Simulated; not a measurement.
# Angle-resolved view of monolayer H-MoSe2, part 2 of 5

How far below the vacuum do the levels of monolayer H-MoSe2 lie, and where along the normal do they sit?

From the literature, measured:
- Band energy, valence band maximum at K minus that at Gamma: 0.44 eV (micro-ARPES; exfoliated monolayer, graphene cap, graphite support; 110 K; Monolayer on graphite with graphene cap; analyzer energy resolution about 50 meV). “Determination of band offsets, hybridization, and exciton binding in 2D semiconductor heterostructures”, 2017, pmc:5298850.
- Spin–orbit splitting, valence band splitting at K: 180 meV (ARPES (earlier work); monolayer MoSe2; rounded literature value quoted for comparison). Quoted in “Electronic Structure, Surface Doping, and Optical Response in Epitaxial WSe2 Thin Films”, 2016, arxiv:1603.06308.
- Band energy, conduction band Q point against Fermi level: 0.86 eV (scanning tunneling spectroscopy; MBE-grown single layer on graphite; 77 K; sample bias relative to Fermi level; depends on doping and substrate alignment; compare only differences between critical points). “Probing critical point energies of transition metal dichalcogenides: surprising indirect gap of single layer SL-WSe2”, 2014, arxiv:1412.8487.

DFT, PBE, plane-wave PAW, default files, scalar-relativistic (the session's first sound run).

So far, gap on the k-mesh (eV): step 2 (the crystal that the slab is cut from) 0.888.

### 3. Relaxing the atoms

System of this step: MoSe2. The cell holds 3 atoms: 2 Se and 1 Mo. Its edges and angles: a = 3.288 Å, b = 3.288 Å, c = 18.225 Å, α = 90.0°, β = 90.0°, γ = 120.0°. It derives from MoSe2. How the cell was made: sheets cut from a layered crystal; 1 sheet. Regions: L1, 1 atom (1 Se); L2, 1 atom (1 Mo); L3, 1 atom (1 Se). Vacuum lies along c.

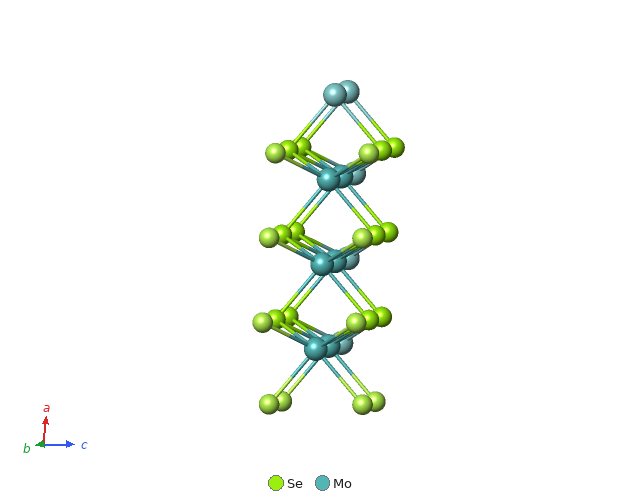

The cell of this step (selenium green, molybdenum teal). 3×2×1 cells are drawn. Some periodic images of atoms are drawn too.

Levels and vacuum steps follow bond lengths, so the atoms are relaxed first. A dispersion term is on.

input.yaml reads:

```yaml
crystal:
  lattice:
    - [3.288, 0.0, 0.0]
    - [-1.644, 2.847491528, 0.0]
    - [0.0, 0.0, 18.225]
  atoms:
    - { symbol: Se, position: [0.666666667, 0.333333333, 0.588477366] }
    - { symbol: Mo, position: [0.333333333, 0.666666667, 0.5] }
    - { symbol: Se, position: [0.666666667, 0.333333333, 0.411522634] }
kpoints:
  mp_grid: { grid: [6, 6, 1] }
scf:
  occupations: { method: fermi_dirac, width: 0.02 }
  n_extra_bands: 8
hamiltonian:
  xc: pbe
  pseudopotentials: { kind: paw }
  dispersion: d3bj
output:
  forces: true
  write_potential: true
  volumetric_format: []
relax:
  f_tol: 0.03
  max_steps: 45
```

The run is started by

```console
$ dft run input.yaml --threads 2 --pin off --max-ram 4096MiB --backend cpu --events-out ev --progress --plain --runs-dir out
```

Numbers of over 12 decimals in the logs are rounded to 6 here.

Log:

```text
[...]
Crystal: 3 atoms, lattice volume = 170.633 Å³
Basis set: ecut = 420 eV, 3397 PW (Γ), exchange–correlation on 48×48×250 points (8 copies of the dense FFT grid, shifted against one another)
Bands: 31, of which v1, the nominal top of the filled ones, is band 23 counted from 1 (22 counted from 0)
Symmetry: 12 space group operations
[...]
k-points: 7 of 36 (time reversal used)
[...]
SCF iter   1: F=—  HF=-15897.187133 eV  |F-HF|=—  |Δ(HF+E_count)|=         —  Δρ=2.98e-3  dr2=4.00e-3  ethr=1.77e-3  ⟨swp⟩=8.9  Hψ=1074  notcnv=0
[...]
SCF iter   6: F=-15897.194169 eV  HF=-15897.194170 eV  |F-HF|=4.91e-7  |Δ(HF+E_count)|=   5.00e-7  Δρ=1.83e-5  dr2=8.81e-7  ethr=1.03e-8  ⟨swp⟩=12.0  Hψ=1877  notcnv=0
SCF 1 converged in 6 iterations: F = -15897.194169 eV  dr2 = 8.81e-7
[...]
relax step   1: F+E_penalty+E_count = -15897.19416944 eV  Δ(F+E_penalty+E_count) = +0.000e0 eV  max|allowed force component| = 1.085e0 eV/Å  Δτ_max = 0.0000 Å  (6 SCF iters, dr2 threshold 2.25e-5 eV, accepted)
[...]
iter 1 solved again at ethr=2.19e-4 eV; its pass at ethr=3.10e-3 eV (dr2=1.01e-1 eV) is discarded
[...]
SCF iter   6: F=-15897.202783 eV  HF=-15897.202783 eV  |F-HF|=1.10e-7  |Δ(HF+E_count)|=   7.39e-6  Δρ=4.93e-5  dr2=1.96e-6  ethr=6.78e-8  ⟨swp⟩=12.1  Hψ=1855  notcnv=0
SCF 2 converged in 6 iterations: F = -15897.202783 eV  dr2 = 1.96e-6
[...]
relax step   2: F+E_penalty+E_count = -15897.20278286 eV  Δ(F+E_penalty+E_count) = -8.613e-3 eV  max|allowed force component| = 9.056e-1 eV/Å  Δτ_max = 0.1203 Å  (6 SCF iters, dr2 threshold 7.36e-5 eV, accepted)
SCF iter   1: F=—  HF=-15897.262345 eV  |F-HF|=—  |Δ(HF+E_count)|=         —  Δρ=2.97e-3  dr2=2.32e-2  ethr=5.96e-4  ⟨swp⟩=3.9  Hψ=515  notcnv=0  defer=27
[...]
SCF iter   5: F=-15897.257883 eV  HF=-15897.257881 eV  |F-HF|=1.82e-6  |Δ(HF+E_count)|=   5.95e-6  Δρ=9.98e-5  dr2=7.10e-6  ethr=1.11e-7  ⟨swp⟩=11.3  Hψ=1762  notcnv=0
SCF 3 converged in 5 iterations: F = -15897.257883 eV  dr2 = 7.10e-6
relax step   3: F+E_penalty+E_count = -15897.25788317 eV  Δ(F+E_penalty+E_count) = -5.510e-2 eV  max|allowed force component| = 7.750e-2 eV/Å  Δτ_max = 0.0642 Å  (5 SCF iters, dr2 threshold 5.13e-5 eV, accepted)
SCF iter   1: F=—  HF=-15897.258413 eV  |F-HF|=—  |Δ(HF+E_count)|=         —  Δρ=2.07e-4  dr2=1.18e-4  ethr=2.67e-6  ⟨swp⟩=2.1  Hψ=410  notcnv=0  defer=27
[...]
SCF iter   5: F=-15897.258238 eV  HF=-15897.258238 eV  |F-HF|=1.08e-8  |Δ(HF+E_count)|=   2.03e-7  Δρ=4.05e-6  dr2=2.49e-8  ethr=2.17e-10  ⟨swp⟩=9.0  Hψ=1449  notcnv=0
SCF 4 converged in 5 iterations: F = -15897.258238 eV  dr2 = 2.49e-8
relax step   4: F+E_penalty+E_count = -15897.25823772 eV  Δ(F+E_penalty+E_count) = -3.545e-4 eV  max|allowed force component| = 9.062e-4 eV/Å  Δτ_max = 0.0047 Å  (5 SCF iters, accepted)
NSCF: frozen V_eff on 7 k-points
the band table was solved once a step of the walk had ended and its energy, with any forces and stress, was formed, with the checks that follow a solve (1389 applications of the Hamiltonian). They found nothing against the state; the energy, forces and stress were not computed again (output.eigenvalues in the input reference)
SCF converged after 5 iterations
Free energy (F): -15897.258238 eV
[...]
Internal energy: -15897.258238 eV  (E = F + TS)
E sigma→0 (E₀):  -15897.258238 eV
Fermi energy:    1.637100 eV
[...]
--- Forces (eV/Å), atoms counted from 1 ---
  atom   1  Se     0.00000000    -0.00000000    -0.00090625
  atom   2  Mo     0.00000000     0.00000000     0.00000000
  atom   3  Se     0.00000000    -0.00000000     0.00090625
  max |Σ_I F_I| component: 2.95e-17 eV/Å
--- Band table (eV; the first three rows and the last of 7) ---
  k-point 0: bands = [... 19 lower, -1.0530, -0.2447, -0.2447, 0.5264, 3.7776, 3.7776, 4.0082, 4.0082, ... 4 higher]
  k-point 1: bands = [... 19 lower, -0.8692, -0.7798, -0.1693, 0.3588, 2.9321, 3.2226, 3.5154, 4.2441, ... 4 higher]
  k-point 2: bands = [... 19 lower, -1.5676, -0.8464, -0.1571, -0.1020, 2.8016, 2.9077, 3.8910, 4.7797, ... 4 higher]
  k-point 6: bands = [... 19 lower, -2.5372, -2.1192, -1.3045, 0.8704, 2.4061, 3.4182, 3.9848, 5.3190, ... 4 higher]
--- Relaxed structure (4 steps of the walk, 4 accepted, 0 SCFs on fresh bases) ---
  F+E_penalty+E_count = -15897.25823772 eV   max|allowed force component| = 9.062e-4 eV/Å
  atoms:
    - { symbol: Se, position: [0.666667, 0.333333, 0.591810] }
    - { symbol: Mo, position: [0.333333, 0.666667, 0.5] }
    - { symbol: Se, position: [0.666667, 0.333333, 0.408190] }
```

Elapsed: 4.6 s, on 2 threads of Arm Neoverse V2, shared host; peak memory 0.39 GiB.

Relaxation path:

| step | energy less that of the first step (eV) | largest force component (eV/Å) |
| --- | --- | --- |
| 1 | 0.0000 | 1.0853 |
| 2 | -0.0086 | 0.9056 |
| 3 | -0.0637 | 0.0775 |
| 4 | -0.0641 | 0.0009 |

The run keeps the 12 symmetry operations that it works with, so distortions that break them were not tested.

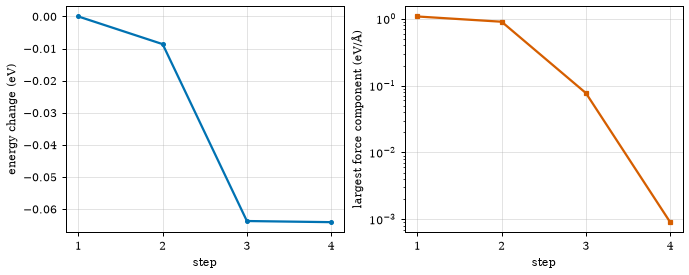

Energy and largest force along the relaxation.

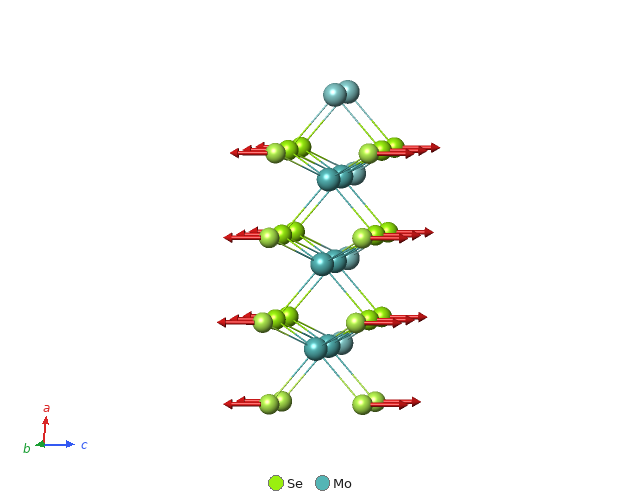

Displacements in the relaxation, exaggerated; the longest in the cell stands for 0.06 Å. 3×2×1 cells are drawn. Some periodic images of atoms are drawn too.

The atoms that moved most (Å):

| atom | dx | dy | dz | length |
| --- | --- | --- | --- | --- |
| Se1 | 0.000 | 0.000 | 0.061 | 0.061 |
| Se3 | 0.000 | 0.000 | -0.061 | 0.061 |

The relaxed structure:

```cif
data_structure
_symmetry_space_group_name_H-M 'P 1'
_symmetry_Int_Tables_number 1
_cell_length_a 3.2880
_cell_length_b 3.2880
_cell_length_c 18.2250
_cell_angle_alpha 90.000
_cell_angle_beta 90.000
_cell_angle_gamma 120.000
_cell_volume 170.63
loop_
_atom_site_label
_atom_site_type_symbol
_atom_site_fract_x
_atom_site_fract_y
_atom_site_fract_z
_atom_site_occupancy
Se1 Se 0.66667 0.33333 0.59181 1
Mo2 Mo 0.33333 0.66667 0.50000 1
Se3 Se 0.66667 0.33333 0.40819 1
```

A gap read on the k-mesh alone can miss the band edges.

Numbers from this step:

```yaml
free_energy: -15897.2582 eV
fermi_energy: 1.637 eV
symmetry_operations: 12
gap_on_the_k_mesh: 1.536 eV
ionisation_potential_upper_face: 5.283 eV
upper_vacuum_level_less_the_lowest_empty_level_kohn_sham_affinity: 3.748 eV
ionisation_potential_lower_face: 5.283 eV
```

The relaxation ends 21 meV an atom lower, with a largest force component of 9.1e-4 eV/Å.

(Continued in part 3 of 5.)

[Logs are printed without paths, hosts, clocks, repeated set-up lines and the standing remarks that a program may print on its own settings, such as how far it seeks lower states.]

[Hosts, paths, dates, database ids (printed as entryN), source tags and the programs' standing remarks are cut or masked in the printed files.]

[Maps of the electrostatic potential energy from the program leave out the sawtooth potential of an applied field or a dipole correction, so their vacuum need not be flat; work functions include it.]
